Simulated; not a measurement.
# CH5AlNP: a short trajectory

Aim: follow CH5AlNP for 30 steps with a Nosé-Hoover thermostat (300 K) and see how far bonds stretch and how energy moves between motion and potential.

Program: an electronic-structure code, Gaussian basis. Level of theory: revPBE/def2-SVP with D3(BJ) with three-body dispersion. These are calculated values, not measurements.

## (1) The geometry

The structure was relaxed beforehand with PBE0-D4/def2-TZVP.

9 atoms, charge 0, spin multiplicity 1.

Atoms are counted from 1 here; the program's logs count them from 0.

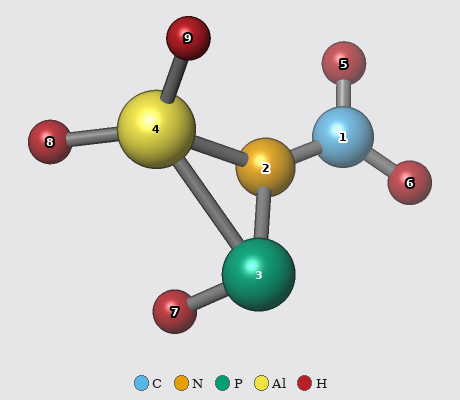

The structure; carbon blue, nitrogen amber, phosphorus teal, aluminium yellow, hydrogen red; atoms are numbered from 1 in the order of the file.

Coordinates:

```
atom    x (Å)    y (Å)    z (Å)
  C1   0.3096   1.4703  -0.6757
  N2   0.2522   0.2839  -0.2450
  P3   1.3463  -0.4281   0.9932
 Al4  -0.9145  -1.0641   0.5298
  H5  -0.5144   1.8753  -1.2627
  H6   1.1727   2.1093  -0.4766
  H7   1.6068  -1.5581   0.1632
  H8  -1.0651  -2.3704  -0.3519
  H9  -2.1050  -0.3644   1.3086
```

## (2) The run

in.yaml

```yaml
crystal:
  periodic: [false, false, false]
  atoms:
    - {symbol: C, position_ang: [0.309578, 1.470319, -0.675743]}
    - {symbol: N, position_ang: [0.252168, 0.283875, -0.244972]}
    - {symbol: P, position_ang: [1.346319, -0.428090, 0.993243]}
    - {symbol: Al, position_ang: [-0.914509, -1.064150, 0.529842]}
    - {symbol: H, position_ang: [-0.514449, 1.875307, -1.262663]}
    - {symbol: H, position_ang: [1.172656, 2.109344, -0.476604]}
    - {symbol: H, position_ang: [1.606778, -1.558106, 0.163201]}
    - {symbol: H, position_ang: [-1.065083, -2.370381, -0.351870]}
    - {symbol: H, position_ang: [-2.104959, -0.364416, 1.308564]}
basis:
  gaussian: {orbitals: def2-SVP}
hamiltonian: {xc: {name: revPBE}, dispersion: d3bjatm}
md: {timestep: 1 fs, n_steps: 30, ensemble: nvt_nose_hoover, temperature: 300, initial_velocities: maxwell_boltzmann, seed: 205}
```

On the command line:

```
> dft run in.yaml --threads 2 --pin off --events-out ev --progress --plain --max-ram 4352MiB
```

The program printed:

```text
Functional definition: revPBE
  name "revPBE"
  cite "Zhang & Yang, Phys. Rev. Lett. 80, 890 (1998) doi:10.1103/PhysRevLett.80.890"
  cite "Perdew, Burke & Ernzerhof, Phys. Rev. Lett. 77, 3865 (1996) doi:10.1103/PhysRevLett.77.3865"
  parameter kappa = 1.245
  parameter beta = 0.06672455060314922
  exchange = pbe_x(kappa = kappa, mu = beta*pi^2/3)
  correlation = pbe_c(beta = beta)
1020 factors; their error is unknown
mean field evaluation 1: about -18476.6894 eV, gradient 4.8e1 eV
mean field evaluation 2: about -18457.8224 eV, gradient 9.7e1 eV
mean field evaluation 4: about -18482.1928 eV, gradient 1.4e1 eV
mean field evaluation 8: about -18482.6449 eV, gradient 1.5e-1 eV
mean field evaluation 16: about -18482.6004 eV, gradient 2.2e-4 eV
mean field -18482.60042751 eV, -679.2230377546 hartree, gradient 3.3e-5 eV, S^2 0.000000; 0 other end points of the search recorded, 0 dependent functions left out
the calculation of the forces begins
reference -18482.60047515 eV, -679.2230395053 hartree; 23, 23 occupied and 66, 66 virtual orbitals, 1020 factors
md step     0: t =     0.00 fs  T =   300.0 K  F+E_penalty+E_count = -18483.09725722 eV  E_kin = 0.271446 eV  conserved = -18482.82581122 eV  (28 SCF iters)
these checks for a lower state are left out or cut short: starts, cluster_reference, orbital_swaps, neighbouring_geometries, increment
1020 factors; their error is unknown
mean field -18482.59568583 eV, -679.2228635010 hartree, gradient 7.9e-6 eV, S^2 0.000000; 0 other end points of the search recorded, 0 dependent functions left out
the calculation of the forces begins
reference -18482.59573346 eV, -679.2228652515 hartree; 23, 23 occupied and 66, 66 virtual orbitals, 1020 factors
md step     1: t =     1.00 fs  T =   296.1 K  F+E_penalty+E_count = -18483.09235876 eV  E_kin = 0.267940 eV  conserved = -18482.82441884 eV  (31 SCF iters, 3 dispersion substeps)
these checks for a lower state are left out or cut short: starts, cluster_reference, orbital_swaps, neighbouring_geometries, increment
1020 factors; their error is unknown
mean field evaluation 32: about -18482.5365 eV, gradient 7.5e-6 eV
mean field -18482.53652576 eV, -679.2206894086 hartree, gradient 7.5e-6 eV, S^2 0.000000; 0 other end points of the search recorded, 0 dependent functions left out
the calculation of the forces begins
reference -18482.53657342 eV, -679.2206911598 hartree; 23, 23 occupied and 66, 66 virtual orbitals, 1020 factors
md step     2: t =     2.00 fs  T =   234.2 K  F+E_penalty+E_count = -18483.03285729 eV  E_kin = 0.211946 eV  conserved = -18482.82091307 eV  (32 SCF iters, 3 dispersion substeps)
[... from here on, the SCF cycles and remarks between the steps are left out ...]
md step     3: t =     3.00 fs  T =   166.7 K  F+E_penalty+E_count = -18482.96937889 eV  E_kin = 0.150849 eV  conserved = -18482.81854059 eV  (32 SCF iters, 3 dispersion substeps)
md step     4: t =     4.00 fs  T =   133.3 K  F+E_penalty+E_count = -18482.93865859 eV  E_kin = 0.120616 eV  conserved = -18482.81807121 eV  (32 SCF iters, 3 dispersion substeps)
md step     5: t =     5.00 fs  T =   142.5 K  F+E_penalty+E_count = -18482.94814672 eV  E_kin = 0.128926 eV  conserved = -18482.81928011 eV  (32 SCF iters, 3 dispersion substeps)
md step     6: t =     6.00 fs  T =   174.9 K  F+E_penalty+E_count = -18482.97939028 eV  E_kin = 0.158269 eV  conserved = -18482.82123127 eV  (32 SCF iters, 3 dispersion substeps)
md step     7: t =     7.00 fs  T =   201.8 K  F+E_penalty+E_count = -18483.00433559 eV  E_kin = 0.182552 eV  conserved = -18482.82196799 eV  (32 SCF iters, 3 dispersion substeps)
md step     8: t =     8.00 fs  T =   213.4 K  F+E_penalty+E_count = -18483.01373275 eV  E_kin = 0.193057 eV  conserved = -18482.82095415 eV  (32 SCF iters, 3 dispersion substeps)
md step     9: t =     9.00 fs  T =   221.5 K  F+E_penalty+E_count = -18483.02129410 eV  E_kin = 0.200425 eV  conserved = -18482.82125713 eV  (32 SCF iters, 3 dispersion substeps)
md step    10: t =    10.00 fs  T =   222.1 K  F+E_penalty+E_count = -18483.02336618 eV  E_kin = 0.200938 eV  conserved = -18482.82293980 eV  (32 SCF iters, 3 dispersion substeps)
md step    11: t =    11.00 fs  T =   197.9 K  F+E_penalty+E_count = -18483.00012843 eV  E_kin = 0.179071 eV  conserved = -18482.82169547 eV  (32 SCF iters, 3 dispersion substeps)
md step    12: t =    12.00 fs  T =   167.2 K  F+E_penalty+E_count = -18482.96936345 eV  E_kin = 0.151267 eV  conserved = -18482.81885523 eV  (32 SCF iters, 3 dispersion substeps)
md step    13: t =    13.00 fs  T =   167.9 K  F+E_penalty+E_count = -18482.96983913 eV  E_kin = 0.151881 eV  conserved = -18482.81884194 eV  (30 SCF iters, 3 dispersion substeps)
md step    14: t =    14.00 fs  T =   201.7 K  F+E_penalty+E_count = -18483.00244594 eV  E_kin = 0.182517 eV  conserved = -18482.82096548 eV  (32 SCF iters, 3 dispersion substeps)
md step    15: t =    15.00 fs  T =   237.3 K  F+E_penalty+E_count = -18483.03582543 eV  E_kin = 0.214719 eV  conserved = -18482.82233663 eV  (32 SCF iters, 3 dispersion substeps)
md step    16: t =    16.00 fs  T =   248.7 K  F+E_penalty+E_count = -18483.04619411 eV  E_kin = 0.225065 eV  conserved = -18482.82258400 eV  (32 SCF iters, 3 dispersion substeps)
md step    17: t =    17.00 fs  T =   228.7 K  F+E_penalty+E_count = -18483.02740353 eV  E_kin = 0.206913 eV  conserved = -18482.82217404 eV  (28 SCF iters, 3 dispersion substeps)
md step    18: t =    18.00 fs  T =   186.6 K  F+E_penalty+E_count = -18482.98740016 eV  E_kin = 0.168832 eV  conserved = -18482.82046069 eV  (31 SCF iters, 3 dispersion substeps)
md step    19: t =    19.00 fs  T =   152.7 K  F+E_penalty+E_count = -18482.95437442 eV  E_kin = 0.138171 eV  conserved = -18482.81827732 eV  (32 SCF iters, 3 dispersion substeps)
md step    20: t =    20.00 fs  T =   158.3 K  F+E_penalty+E_count = -18482.95984915 eV  E_kin = 0.143207 eV  conserved = -18482.81889731 eV  (32 SCF iters, 3 dispersion substeps)
md step    21: t =    21.00 fs  T =   194.7 K  F+E_penalty+E_count = -18482.99520552 eV  E_kin = 0.176211 eV  conserved = -18482.82147056 eV  (32 SCF iters, 3 dispersion substeps)
md step    22: t =    22.00 fs  T =   225.9 K  F+E_penalty+E_count = -18483.02389523 eV  E_kin = 0.204399 eV  conserved = -18482.82224857 eV  (32 SCF iters, 3 dispersion substeps)
md step    23: t =    23.00 fs  T =   235.0 K  F+E_penalty+E_count = -18483.03145647 eV  E_kin = 0.212611 eV  conserved = -18482.82191273 eV  (32 SCF iters, 3 dispersion substeps)
md step    24: t =    24.00 fs  T =   223.5 K  F+E_penalty+E_count = -18483.02096082 eV  E_kin = 0.202244 eV  conserved = -18482.82210699 eV  (32 SCF iters, 3 dispersion substeps)
md step    25: t =    25.00 fs  T =   192.8 K  F+E_penalty+E_count = -18482.99216848 eV  E_kin = 0.174418 eV  conserved = -18482.82144360 eV  (32 SCF iters, 3 dispersion substeps)
md step    26: t =    26.00 fs  T =   155.8 K  F+E_penalty+E_count = -18482.95657991 eV  E_kin = 0.140931 eV  conserved = -18482.81960783 eV  (31 SCF iters, 3 dispersion substeps)
md step    27: t =    27.00 fs  T =   138.0 K  F+E_penalty+E_count = -18482.93976905 eV  E_kin = 0.124883 eV  conserved = -18482.81908214 eV  (31 SCF iters, 3 dispersion substeps)
md step    28: t =    28.00 fs  T =   147.2 K  F+E_penalty+E_count = -18482.94918694 eV  E_kin = 0.133205 eV  conserved = -18482.82042315 eV  (30 SCF iters, 3 dispersion substeps)
md step    29: t =    29.00 fs  T =   166.9 K  F+E_penalty+E_count = -18482.96732961 eV  E_kin = 0.150992 eV  conserved = -18482.82106423 eV  (31 SCF iters, 3 dispersion substeps)
these checks for a lower state are left out or cut short: starts, cluster_reference, orbital_swaps, neighbouring_geometries, increment
1020 factors; their error is unknown
mean field -18482.50794678 eV, -679.2196391503 hartree, gradient 1.0e-5 eV, S^2 0.000000; 0 other end points of the search recorded, 0 dependent functions left out
the calculation of the forces begins
reference -18482.50799592 eV, -679.2196409560 hartree; 23, 23 occupied and 66, 66 virtual orbitals, 1020 factors
1020 factors; their error is unknown
mean field evaluation 256: about -18482.5526 eV, gradient 6.7e-1 eV
mean field -18482.50794678 eV, -679.2196391503 hartree, gradient 1.2e-5 eV, S^2 0.000000; 1 other end points of the search recorded, 0 dependent functions left out
the calculation of the forces begins
reference -18482.50799592 eV, -679.2196409560 hartree; 23, 23 occupied and 66, 66 virtual orbitals, 1020 factors
md step    30: t =    30.00 fs  T =   185.8 K  F+E_penalty+E_count = -18482.98391968 eV  E_kin = 0.168144 eV  conserved = -18482.82083771 eV  (29 SCF iters, 3 dispersion substeps)
Total energy: -18482.98396882 eV, -679.2371326375 hartree
Atom 0 at     0.380557     1.550022    -0.757929 Å, force     1.499666    -1.876996     1.687889 eV/Å
Atom 1 at     0.184963     0.360804    -0.241907 Å, force     0.548454     0.974782    -0.441787 eV/Å
Atom 2 at     1.369255    -0.433189     1.011142 Å, force    -0.591470     0.145006    -0.111883 eV/Å
Atom 3 at    -0.951208    -1.136988     0.549400 Å, force    -0.180126     0.866635     0.492304 eV/Å
Atom 4 at    -0.374617     2.025003    -1.342751 Å, force    -1.160686     0.566964    -0.780503 eV/Å
Atom 5 at     1.360825     2.101219    -0.594466 Å, force    -0.667723    -0.394273    -0.100328 eV/Å
Atom 6 at     1.780197    -1.507126     0.132406 Å, force    -0.118291     0.091233    -0.190125 eV/Å
Atom 7 at    -1.126845    -2.372306    -0.446742 Å, force     0.011286     0.006033    -0.012735 eV/Å
Atom 8 at    -2.178946    -0.467401     1.495375 Å, force     0.658890    -0.379383    -0.542832 eV/Å
Dipole moment:     0.189007     0.426113    -0.366527 e Å
```

Wall time 38 s (2 threads of Arm Neoverse V2, shared host).

## (3) Frames and traces

One row in 2; energies are counted from the first frame:

```
time (fs)  T (K)  potential (meV)  conserved (meV)  P3–H7 (Å)
      0.0    300              0.0             0.00      1.426
      2.0    234             64.4             4.90      1.501
      4.0    133            158.6             7.74      1.545
      6.0    175            117.9             4.58      1.535
      8.0    213             83.5             4.86      1.476
     10.0    222             73.9             2.87      1.401
     12.0    167            127.9             6.96      1.364
     14.0    202             94.8             4.85      1.399
     16.0    249             51.1             3.23      1.474
     18.0    187            109.9             5.35      1.534
     20.0    158            137.4             6.91      1.545
     22.0    226             73.4             3.56      1.501
     24.0    224             76.3             3.70      1.426
     26.0    156            140.7             6.20      1.369
     28.0    147            148.1             5.39      1.379
     30.0    186            113.3             4.97      1.447
```

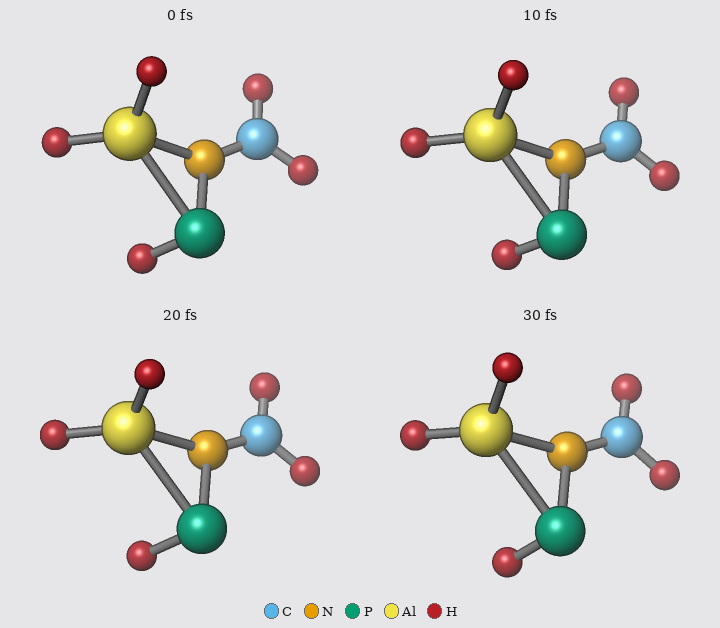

Four frames; sticks are those of the first frame.

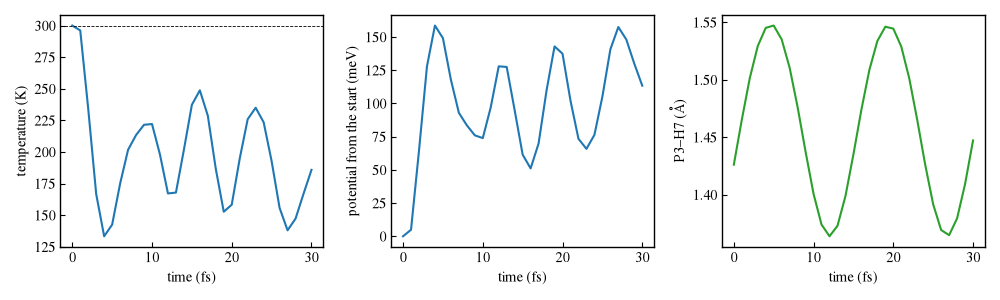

Temperature (the set value dashed), potential energy and the bond that swings most.

Positions (Å) and forces (eV/Å) at 30.0 fs:

```xyz
9

C     0.381    1.550   -0.758    1.500   -1.877    1.688
N     0.185    0.361   -0.242    0.548    0.975   -0.442
P     1.369   -0.433    1.011   -0.591    0.145   -0.112
Al   -0.951   -1.137    0.549   -0.180    0.867    0.492
H    -0.375    2.025   -1.343   -1.161    0.567   -0.781
H     1.361    2.101   -0.594   -0.668   -0.394   -0.100
H     1.780   -1.507    0.132   -0.118    0.091   -0.190
H    -1.127   -2.372   -0.447    0.011    0.006   -0.013
H    -2.179   -0.467    1.495    0.659   -0.379   -0.543
```

## (4) What came out

| quantity | value |
| --- | --- |
| length | 30 steps of 1.0 fs |
| temperature, first and last frame | 300, 186 K |
| temperature, second half | mean 192 K, from 138 to 249 K |
| swing of the potential | 159 meV |
| largest change of the conserved energy | 7.74 meV |
| range of P3–H7 | 1.364 to 1.547 Å |

In words: The temperature starts at 300 K and ranges from 133 to 300 K; in so small a system it swings widely. The conserved energy moves by 7.74 meV, 4.9 % of the potential's swing. P3–H7 swings most, by 0.18 Å; no bond breaks. A run of 30 fs gives no averages.
